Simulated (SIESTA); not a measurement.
## CaPb: 7 runs along one coordinate

System: CaPb (P4/mmm, 2 atoms in the cell).
Method: Kohn-Sham DFT of a periodic cell, PBE, PseudoDojo 0.4 standard, converted to PSML, no spin polarisation (SIESTA 5.4.2).

The 7 runs differ only in the geometry, by an even scaling of the cell at fixed fractional positions. The structure derives from a Materials Project entry.

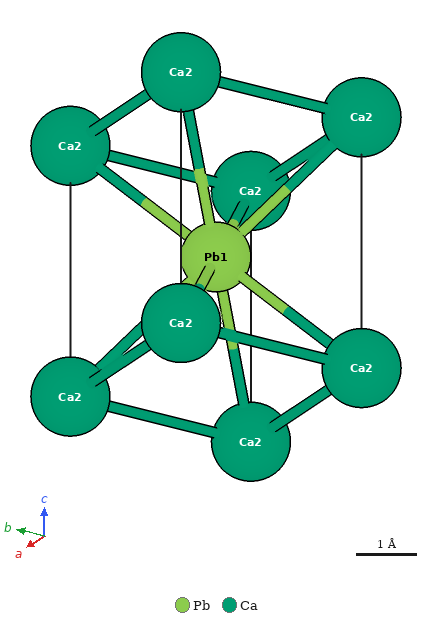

Figure 1. The structure of run 4 (ball-and-stick view of the cell of the calculation, seen at an oblique angle; atoms are numbered from 1 in the order of the input).

**The input of run 4**
```
SystemName                      CaPb
SystemLabel                     CaPb
NumberOfSpecies                 2
NumberOfAtoms                   2
%block ChemicalSpeciesLabel
  1  82 Pb
  2  20 Ca
%endblock ChemicalSpeciesLabel

UseStructFile                   true

%block kgrid.MonkhorstPack
    8   0   0  0.0
    0   8   0  0.0
    0   0   6  0.0
%endblock kgrid.MonkhorstPack
XC.Functional                   GGA
XC.Authors                      PBE
PAO.BasisSize                   DZP
PAO.EnergyShift                 0.002 Ry
Mesh.Cutoff                     800 Ry
OccupationFunction              FD
ElectronicTemperature           0.05 eV
MaxSCFIterations                120
SCF.MustConverge                false
SCF.Mixer.Method                Pulay
SCF.Mixer.Weight                0.25
SCF.Mixer.History               8
SCF.DM.Tolerance                5.0e-05
SCF.H.Tolerance                 1.0e-03 eV
WriteForces                     true
Charge.Mulliken                 end
Charge.Hirshfeld                end
Charge.Voronoi                  end
SaveRho                         true
SaveElectrostaticPotential      true
%block PAO.Basis
  Ca 5
  n=3 0 1
    3.662
  n=4 0 2
    9.500 0.000
  n=3 1 1
    4.240
  n=4 1 1
    9.500
  n=3 2 1
    7.000
%endblock PAO.Basis
```

**File CaPb.STRUCT_IN of run 4**
```
   3.5666355947     0.0000000000     0.0000000000
   0.0000000000     3.5666355947     0.0000000000
   0.0000000000     0.0000000000     4.6275118900
2
1  82    0.5000000000     0.5000000000     0.5000000000
2  20    0.0000000000     0.0000000000     0.0000000000
```

Command:
```bash
siesta < CaPb.fdf > CaPb.out 2>&1
```

Lattice vectors (Å) and fractional positions of run 4:
```
   3.566636    0.000000    0.000000
   0.000000    3.566636    0.000000
   0.000000    0.000000    4.627512
Pb  0.500000  0.500000  0.500000
Ca  0.000000  0.000000  0.000000
```

Run 6 has the same physical settings and fractional positions; its lattice vectors (Å) are:
```
   3.613570    0.000000    0.000000
   0.000000    3.613570    0.000000
   0.000000    0.000000    4.688407
```

**Results, with one run withheld**

| run | volume per atom (Å³) | free energy per atom, from the lowest run given (meV) | pressure (GPa) |
| --- | --- | --- | --- |
| 1 | 27.667 | 29.10 | 3.86 |
| 2 | 28.256 | 16.87 | 2.82 |
| 3 | 28.844 | 8.23 | 1.92 |
| 4 | 29.433 | 2.67 | 1.12 |
| 5 | 30.022 | 0.00 | 0.35 |
| 6 | 30.610 | ? | ? |
| 7 | 31.199 | 2.18 | −0.89 |

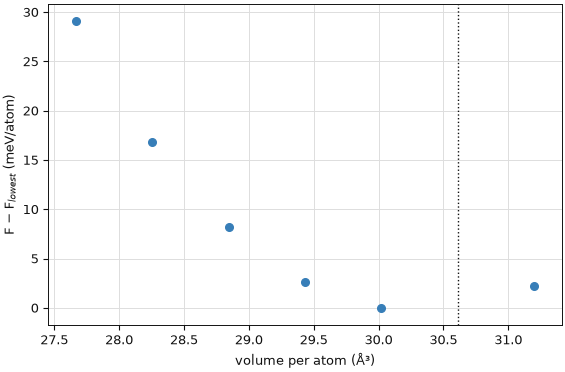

Figure 2. Free energy per atom of the runs given; the dotted line marks run 6.

Fit the runs given and predict run 6.

A cubic polynomial in V^(−2/3) (the Birch–Murnaghan form), fitted to the 6 runs given, misses them by at most 0.02 meV per atom. With x = V^(−2/3) − 0.10546 Å⁻², it reads F = 4.5133 + 3675.3 x + 6.9667e+05 x² + 5.4903e+05 x³ (meV per atom). At run 6 it gives −0.08 meV per atom, and the run itself gives −0.04. The slope of the fit gives a pressure −dF/dV of −0.31 GPa there, and the run prints −0.30 GPa. The fit has its minimum at 30.333 Å³ per atom, where V d²F/dV² gives 34.4 GPa. Cell shape and fractional positions are held, so this is the stiffness under even scaling; the relaxed bulk modulus wasn't computed.

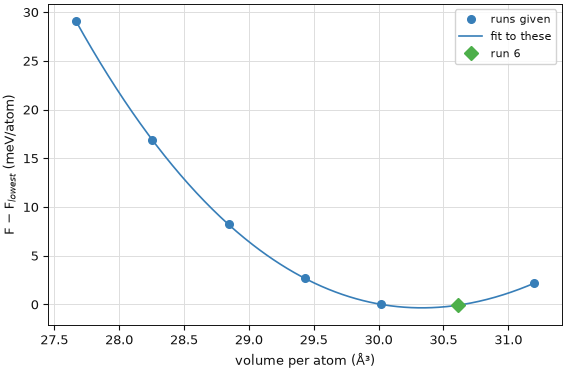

Figure 3. The fit and the withheld run.

**Some lines of the output (run 6)**
```
[...]
outcell: Cell volume (Ang**3)        :     61.2207
stepf: Fermi-Dirac step function
siesta: Etot    =     -2969.227466
siesta: FreeEng =     -2969.234170
        iscf     Eharris(eV)        E_KS(eV)     FreeEng(eV)     dDmax    Ef(eV) dHmax(eV)
siesta: E_KS(eV) =            -2969.2668
siesta: E_KS - E_eggbox =     -2969.2668
siesta: Etot    =     -2969.266791
siesta: FreeEng =     -2969.273644
siesta:         Fermi =      -4.923231
siesta: Cell volume =         61.220710 Ang**3
    Orbital volume contribution        =           3.722980 eV
```

Notes: Points of doubt noted for this run: mulliken charges of long orbitals. Spin–orbit coupling is left out, which matters for Pb. With a small basis of atomic orbitals these values can differ much from converged plane-wave results.

Time and hardware: 7 timed runs behind this (PBE single point; inputs of 2 atoms) took 70 to 94 s of wall time each (median 76 s), on one thread of Intel Xeon Platinum 8488C (Sapphire Rapids). The hosts were shared with other jobs, which can slow a run.
